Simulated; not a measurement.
# Ti3Sn: structure and electronic properties, part 4 of 4

Aim: for Ti3Sn, find the equilibrium cell and see whether it has a gap, which orbitals make up the states near it and how charge is shared.

DFT LDA, scalar-relativistic, plane waves, PAW. Earlier steps stand in the parts before.

## (5) Static run: bands, density of states and charges

File input.yaml:

```yaml
crystal:
  lattice:
    - [5.7743712452, 0.0, 0.0]
    - [-2.8871856226, 5.0007521892, 0.0]
    - [0.0, 0.0, 4.6540676971]
  atoms:
    - { symbol: Ti, position: [0.1638962907, 0.3277925815, 0.75] }
    - { symbol: Ti, position: [0.6722074185, 0.8361037093, 0.75] }
    - { symbol: Ti, position: [0.1638962907, 0.8361037093, 0.75] }
    - { symbol: Ti, position: [0.8361037093, 0.6722074185, 0.25] }
    - { symbol: Ti, position: [0.3277925815, 0.1638962907, 0.25] }
    - { symbol: Ti, position: [0.8361037093, 0.1638962907, 0.25] }
    - { symbol: Sn, position: [0.6666666667, 0.3333333333, 0.75] }
    - { symbol: Sn, position: [0.3333333333, 0.6666666667, 0.25] }
basis:
  ecutwfc: 420
kpoints:
  mp_grid: { grid: [9, 9, 8] }
  band_path:
    path:
      - [[0.0, 0.0, 0.0], [0.5, 0.0, 0.0], [0.33333333, 0.33333333, 0.0], [0.0, 0.0, 0.0], [0.0, 0.0, 0.5], [0.5, 0.0, 0.5], [0.33333333, 0.33333333, 0.5], [0.0, 0.0, 0.5]]
      - [[0.5, 0.0, 0.5], [0.5, 0.0, 0.0]]
      - [[0.33333333, 0.33333333, 0.5], [0.33333333, 0.33333333, 0.0]]
    npoints: 14
hamiltonian:
  xc: lda
scf:
  occupations: { method: gaussian, width: 0.1 }
  n_extra_bands: 20
output:
  forces: true
  stress: true
  eigenvalues: true
  populations: true
  dos: { projected: true, de: 0.02, nscf_kmesh: { grid: [14, 14, 12] } }
  bader: true
```

Launch:

```console
dft run input.yaml --threads 2 --pin off --max-ram 5120MiB --backend cpu --events-out ev --progress --plain --runs-dir out
```

Standard output:

```text
Warning: RAYON_NUM_THREADS=2 ignored (pool sized by the plan → 2); use --threads N
scf.n_extra_bands = 20 over 50 filled bands (N_el = 100.0): the run solves 70 bands
Engine: dft, x86_64-unknown-linux-gnu
Pseudopotentials: kind: paw
Pseudopotential: Ti, paw, valence charge 12, recommended cutoff 420 eV (normal), Ti.paw
Pseudopotential: Sn, paw, valence charge 14, recommended cutoff 420 eV (normal), Sn.paw
Functional definition: SPW92
  exchange = slater_x
  correlation = pw_c
Crystal: 8 atoms, lattice volume = 134.392 Å³
Basis set: ecut = 420 eV, 2667 PW (Γ)
Bands: 70, of which v1, the nominal top of the filled ones, is band 50 counted from 1 (49 counted from 0)
Symmetry: 24 space group operations
Space group: P63/mmc (ITA 194), of the structure as read, at distance tolerance 5.1e-5 Å
k-points: 60 of 648
Non-local potential: Ti, projectors of the file, l = 0: 3, l = 1: 2, l = 2: 3, l = 3: 1
Non-local potential: Sn, projectors of the file, l = 0: 2, l = 1: 2, l = 2: 2, l = 3: 2
PAW form: soft (Blöchl's): semilocal exchange-correlation on the pseudo side does not see the compensation charge
PAW frozen core: Ti, regenerated for the run's functional, and the local potential with it (the file was generated under x = pbe(κ = 0.804, μ = 0.2195149727645171), c = pbe(β = 0.06672455060314922))
PAW frozen core: Sn, regenerated for the run's functional, and the local potential with it (the file was generated under x = pbe(κ = 0.804, μ = 0.2195149727645171), c = pbe(β = 0.06672455060314922))
PAW one-centre angular grid: Ti, 590 points (default); XC on 64 Gauss nodes
PAW one-centre angular grid: Sn, 590 points (default); XC on 64 Gauss nodes
Initial density: superposition of atomic densities (neutral atoms: chi_scale 0, normalization atom), corrected by the library's trained network
Initial wavefunctions: pseudopotential atomic-orbital guess
Functional: x = slater, c = lda
SCF iter   1: F=—  HF=-26463.804328 eV  |F-HF|=—  |Δ(HF+E_count)|=         —  Δρ=8.33e-3  dr2=5.24e-2  ethr=1.77e-3  ⟨swp⟩=6.0  Hψ=16986  notcnv=0
preconditioner: auto → Kerker (q_TF=auto, 2.597 Å⁻¹)  [metal: Δε(μ)=0.024 eV  Ē_g=11.686 eV  σ=0.100 eV  W_gap=0.13  n_scr=44 (ndim 8)  ℏωp=23.1 eV  f_vac=0.000  D(μ)=8.36/eV (n_scr^D=82)]
SCF iter   2: F=—  HF=-26463.789521 eV  |F-HF|=—  |Δ(HF+E_count)|=   1.48e-2  Δρ=3.76e-3  dr2=1.17e-2  ethr=5.24e-5  ⟨swp⟩=3.0  Hψ=7479  notcnv=0  defer=457
SCF iter   3: F=—  HF=-26463.786731 eV  |F-HF|=—  |Δ(HF+E_count)|=   2.79e-3  Δρ=7.21e-4  dr2=8.14e-4  ethr=1.17e-5  ⟨swp⟩=3.0  Hψ=6345  notcnv=0  defer=457
SCF iter   4: F=—  HF=-26463.786573 eV  |F-HF|=—  |Δ(HF+E_count)|=   1.58e-4  Δρ=1.26e-4  dr2=4.03e-5  ethr=8.14e-7  ⟨swp⟩=2.0  Hψ=4477  notcnv=0  defer=457
SCF iter   5: F=—  HF=-26463.786555 eV  |F-HF|=—  |Δ(HF+E_count)|=   1.74e-5  Δρ=2.12e-5  dr2=9.29e-7  ethr=4.03e-8  ⟨swp⟩=2.0  Hψ=5112  notcnv=0  defer=457
SCF iter   6: F=—  HF=-26463.786555 eV  |F-HF|=—  |Δ(HF+E_count)|=   2.46e-7  Δρ=8.06e-6  dr2=1.31e-7  ethr=1.00e-10  ⟨swp⟩=9.9  Hψ=18059  notcnv=0
SCF iter   7: F=-26463.786555 eV  HF=-26463.786555 eV  |F-HF|=4.69e-9  |Δ(HF+E_count)|=   2.88e-8  Δρ=2.61e-6  dr2=6.37e-9  ethr=1.00e-10  ⟨swp⟩=4.2  Hψ=11804  notcnv=0
SCF 1 converged in 7 iterations: F = -26463.786555 eV  dr2 = 6.37e-9
NSCF: frozen V_eff on 129 k-points
NSCF: frozen V_eff on 168 k-points
SCF converged after 7 iterations
Free energy (F): -26463.786555 eV
Harris-Foulkes:  -26463.786555 eV  (|F-HF|=4.69e-9)
Internal energy: -26463.743971 eV  (E = F + TS)
E sigma→0 (E₀):  -26463.765263 eV
Entropy (-TS):   -0.042584 eV (-5.323 meV/atom)
Fermi energy:    14.873338 eV
--- Per-component energies (eV) ---
  E_band       = -865.226777
  E_kinetic    = 2029.767027
  E_local      = -5787.914364  (includes V_loc(G=0)·N_el)
  E_nonlocal   = 21.620660
  E_hartree    = 2781.028010
  E_xc         = -1344.162199
  E_vxc        = -935.666161  (∫ρ·V_xc dr)
  E_paw        = -13993.018518  (= ΣΔE_a)
  E_vpaw       = -1755.088913  (= ΣTr[D̂ρ^β])
  E_aug_tail   = 0.000611  (compensation charges beyond the density's cutoff)
  E_ewald      = -10173.870696
  E_core_change = 2.805498  (= ΣΔE_core)
  E_smearing   = -0.042584  (= −TS)
  E_closure    = 0.000000  (closes the sum)
  Σ components = -26463.786555   (vs F -26463.786555, Δ=0.00e0)
--- Forces (eV/Å), atoms counted from 1 ---
  atom   1  Ti     0.00000000     0.00116999     0.00000000
  atom   2  Ti    -0.00101324    -0.00058499     0.00000000
  atom   3  Ti     0.00101324    -0.00058499     0.00000000
  atom   4  Ti     0.00000000    -0.00116999     0.00000000
  atom   5  Ti     0.00101324     0.00058499     0.00000000
  atom   6  Ti    -0.00101324     0.00058499     0.00000000
  atom   7  Sn    -0.00000000    -0.00000000     0.00000000
  atom   8  Sn    -0.00000000     0.00000000     0.00000000
  max |Σ_I F_I| component: 1.38e-17 eV/Å
--- Stress (GPa, compression-positive) ---
        0.017693       0.000000       0.000000
        0.000000       0.017693       0.000000
        0.000000       0.000000       0.010325
  P = ⅓ Tr σ = 0.0152 GPa (0.152 kbar)
--- Band table (eV; the first three rows and the last of 60) ---
  k-point 0: bands = ["-41.2507", "-41.1500", "-41.1500", "-41.1383", "-41.0957", "-41.0957", "-18.1088", "-18.0572", "-17.9629", "-17.9629", "-17.9161", "-17.8972", "-17.8972", "-17.8929", "-17.8929", "-17.7709", "-17.6207", "-17.6207", "-17.5810", "-17.5364", "-17.4791", "-17.4791", "-17.4664", "-17.4664", "-6.0562", "-6.0562", "-6.0459", "-6.0459", "-6.0401", "-6.0351", "-6.0351", "-6.0298", "-6.0061", "-6.0061", "5.0558", "7.2237", "11.6190", "11.7063", "11.7063", "12.1679", "12.1679", "12.3738", "12.8895", "13.4601", "13.4601", "13.5659", "13.8309", "13.8309", "13.9916", "14.4306", "15.2467", "15.3272", "15.3272", "15.3738", "15.3738", "16.6548", "16.6548", "16.8987", "16.8987", "16.9363", "17.0881", "17.0881", "17.3517", "17.3517", "17.5128", "18.3849", "18.4315", "18.4315", "18.5114", "18.6132"]
  k-point 1: bands = ["-41.2464", "-41.1479", "-41.1479", "-41.1426", "-41.0977", "-41.0977", "-18.0992", "-18.0554", "-18.0015", "-18.0015", "-17.9170", "-17.9170", "-17.9099", "-17.8405", "-17.8405", "-17.7638", "-17.6130", "-17.6130", "-17.5883", "-17.5554", "-17.4790", "-17.4790", "-17.4675", "-17.4675", "-6.0560", "-6.0560", "-6.0492", "-6.0492", "-6.0394", "-6.0317", "-6.0317", "-6.0297", "-6.0074", "-6.0074", "5.1560", "7.1744", "11.6155", "11.7499", "11.7499", "12.0211", "12.2847", "12.2847", "12.7192", "13.5175", "13.5175", "13.6991", "13.6991", "13.8462", "14.1002", "14.5173", "15.2538", "15.2538", "15.3361", "15.3781", "15.3781", "16.6672", "16.6672", "16.7531", "16.7531", "16.8056", "17.1182", "17.1182", "17.2803", "17.2803", "17.4514", "18.2944", "18.4190", "18.5308", "18.5308", "18.6054"]
  k-point 2: bands = ["-41.2343", "-41.1548", "-41.1420", "-41.1420", "-41.1036", "-41.1036", "-18.0765", "-18.0509", "-18.0415", "-18.0415", "-17.9626", "-17.9626", "-17.8875", "-17.7617", "-17.7617", "-17.7435", "-17.6092", "-17.6085", "-17.6018", "-17.6018", "-17.4789", "-17.4789", "-17.4703", "-17.4703", "-6.0556", "-6.0556", "-6.0536", "-6.0536", "-6.0375", "-6.0299", "-6.0266", "-6.0266", "-6.0108", "-6.0108", "5.4407", "7.0189", "11.3772", "11.4627", "11.8864", "11.8864", "12.6171", "12.6171", "12.7587", "13.3608", "13.3608", "13.6730", "13.6730", "14.1313", "14.2519", "14.7277", "15.0779", "15.0779", "15.2682", "15.2682", "15.5993", "16.5182", "16.5669", "16.5669", "16.6089", "16.6089", "17.0906", "17.0906", "17.2665", "17.2665", "17.2719", "17.8162", "18.4327", "18.5831", "18.6065", "18.6065"]
  k-point 59: bands = ["-41.1651", "-41.1651", "-41.1525", "-41.1525", "-41.1229", "-41.1229", "-18.0316", "-18.0316", "-17.9850", "-17.9850", "-17.9222", "-17.9222", "-17.7754", "-17.7754", "-17.6937", "-17.6937", "-17.6542", "-17.6542", "-17.6525", "-17.6525", "-17.5978", "-17.5978", "-17.5106", "-17.5106", "-6.0422", "-6.0422", "-6.0380", "-6.0380", "-6.0263", "-6.0263", "-6.0229", "-6.0229", "-6.0205", "-6.0205", "6.9022", "6.9022", "10.1364", "10.1364", "11.2144", "11.2144", "12.8712", "12.8712", "12.8982", "12.8982", "14.0771", "14.0771", "14.2454", "14.2454", "14.5172", "14.5172", "15.1983", "15.1983", "15.4377", "15.4377", "15.6055", "15.6055", "16.4483", "16.4483", "16.5640", "16.5640", "16.9843", "16.9843", "17.2387", "17.2387", "17.4241", "17.4241", "17.7942", "17.7942", "18.1700", "18.1700"]
--- Löwdin populations: 8 sites ---
  site symbol       q [e]
     0     Ti     11.6990
     1     Ti     11.6990
     2     Ti     11.6990
     3     Ti     11.6990
     4     Ti     11.6990
     5     Ti     11.6990
     6     Sn     14.5927
     7     Sn     14.5927
  spilling = 0.006203 (of n_electrons = 100.000000)
--- Bader charges: 8 sites ---
  site symbol  charge [e]  shift [e]
     0     Ti      0.4711     0.0017
     1     Ti      0.4711     0.0017
     2     Ti      0.4711     0.0017
     3     Ti      0.4711     0.0017
     4     Ti      0.4711     0.0017
     5     Ti      0.4711     0.0017
     6     Sn     -1.4133     0.0052
     7     Sn     -1.4133     0.0052
  estimated error of the sums over rays = 6.6e-4 e
```

Run time: 2.2 min. Hardware: 2 threads of AMD EPYC (Zen 3), shared host; peak memory 1.1 GiB.

Site by site:

```csv
atom,Löwdin electrons,Bader charge (e),Bader volume (Å³)
Ti1,11.70,+0.47,14.0
Ti2,11.70,+0.47,14.0
Ti3,11.70,+0.47,14.0
Ti4,11.70,+0.47,14.0
Ti5,11.70,+0.47,14.0
Ti6,11.70,+0.47,14.0
Sn7,14.59,-1.41,25.1
Sn8,14.59,-1.41,25.1
```

The Löwdin counts miss 0.62 of the 100 electrons, which the atomic orbitals do not span, so they are no charges.

bands.tsv at the labelled points (eV, zero at the Fermi level; the bands nearest the Fermi level):

```
point  band 47  band 48  band 49  band 50  band 51  band 52  band 53  band 54
    Γ    -1.04    -1.04    -0.88    -0.44     0.37     0.45     0.45     0.50
    M    -0.70    -0.64    -0.54     0.30     0.33     0.34     0.48     0.69
    K    -0.81    -0.22    -0.22     0.04     0.30     0.30     0.56     0.60
    Γ    -1.04    -1.04    -0.88    -0.44     0.37     0.45     0.45     0.50
    A    -0.99    -0.99    -0.47    -0.47    -0.18    -0.18    -0.18    -0.18
    L    -0.62    -0.62    -0.30    -0.30     0.08     0.08     0.37     0.37
    H    -0.63    -0.63    -0.36    -0.36     0.33     0.33     0.56     0.56
    A    -0.99    -0.99    -0.47    -0.47    -0.18    -0.18    -0.18    -0.18
    L    -0.62    -0.62    -0.30    -0.30     0.08     0.08     0.37     0.37
    M    -0.70    -0.64    -0.54     0.30     0.33     0.34     0.48     0.69
    H    -0.63    -0.63    -0.36    -0.36     0.33     0.33     0.56     0.56
    K    -0.81    -0.22    -0.22     0.04     0.30     0.30     0.56     0.60
```

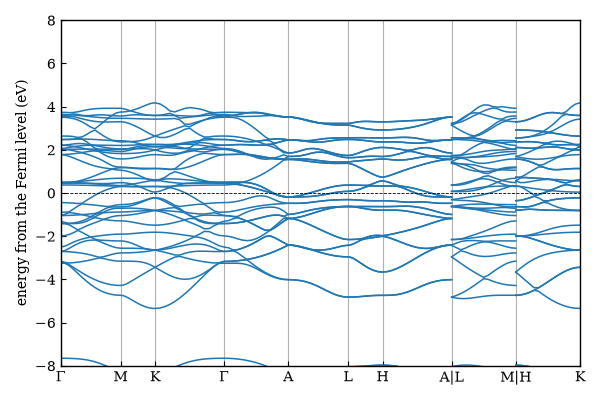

Bands along the path. Deeper bands lie below the window drawn.

States per cell in windows of 1 eV, from dos.tsv and pdos.tsv (zero at the Fermi level):

| from | to | total | Ti 4s | Ti 3d | Sn 5p |
| --- | --- | --- | --- | --- | --- |
| -8 | -7 | 1.12 | 0.08 | 0.23 | 0.02 |
| -7 | -6 | 0.00 | 0.00 | 0.00 | 0.00 |
| -6 | -5 | 0.12 | 0.05 | 0.01 | 0.04 |
| -5 | -4 | 3.03 | 0.85 | 0.60 | 1.26 |
| -4 | -3 | 2.86 | 0.46 | 0.93 | 1.24 |
| -3 | -2 | 6.39 | 0.56 | 3.38 | 2.25 |
| -2 | -1 | 5.22 | 0.63 | 3.77 | 0.63 |
| -1 | 0 | 10.31 | 0.33 | 9.03 | 0.48 |
| 0 | 1 | 9.68 | 0.12 | 8.85 | 0.38 |
| 1 | 2 | 10.75 | 0.23 | 9.92 | 0.14 |
| 2 | 3 | 11.76 | 0.35 | 10.72 | 0.21 |

The solved bands begin to run out at 3.2 eV, so nothing above is shown.

A further 71 or so states lie below the table's range.

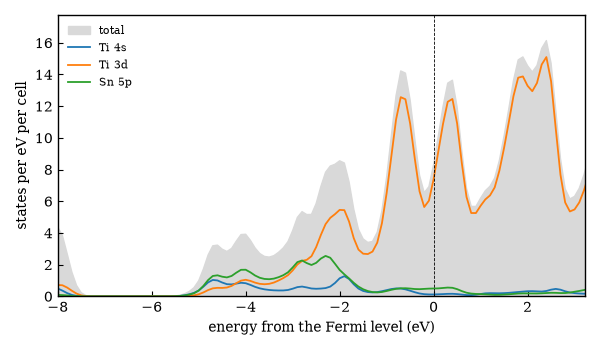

Total and projected density of states, smoothed over about 0.40 eV.

## (6) What came out

The summary covers parts 1 to 4. Changes of volume or cell count from the first structure of part 1.

```
                                                               quantity                                                                       value
                                                           relaxed cell  a = 5.774 Å, b = 5.774 Å, c = 4.654 Å, α = 90.00°, β = 90.00°, γ = 120.00°
                                                   space group (0.01 Å)                                                          P6_3/mmc (No. 194)
                                                                 volume                                                               16.80 Å³/atom
formation energy (elements from runs with the same settings, not shown)                                                               -0.36 eV/atom
                                                                    gap                                                                none (metal)
                                              states at the Fermi level                                                        8.94 per eV per cell
                                                          Bader charges                                                        Ti +0.47, Sn -1.41 e
```

**Reading.** Relaxation lowered the volume by 6.7 %. A measured lattice constant a of Ti3Sn is 5.916 Å (quoted in “A New Reversible Phase Transformation of Intermetallic Ti3Sn”, 2019, pmc:6695773); the calculated 5.774 Å misses it by -2.4 %. Measured lattice constant c of Ti3Sn: 4.764 Å (quoted in “A New Reversible Phase Transformation of Intermetallic Ti3Sn”, 2019, pmc:6695773). This calculation gives 4.654 Å (-2.3 %). That is the cell relaxed with LDA, without thermal expansion or zero-point motion. It comes out metallic. Of the projected weight within 0.25 eV of the Fermi level, the largest part is Ti 3d (91 %). Charge transfer between the atoms is strong (Bader charges up to 1.4 e).
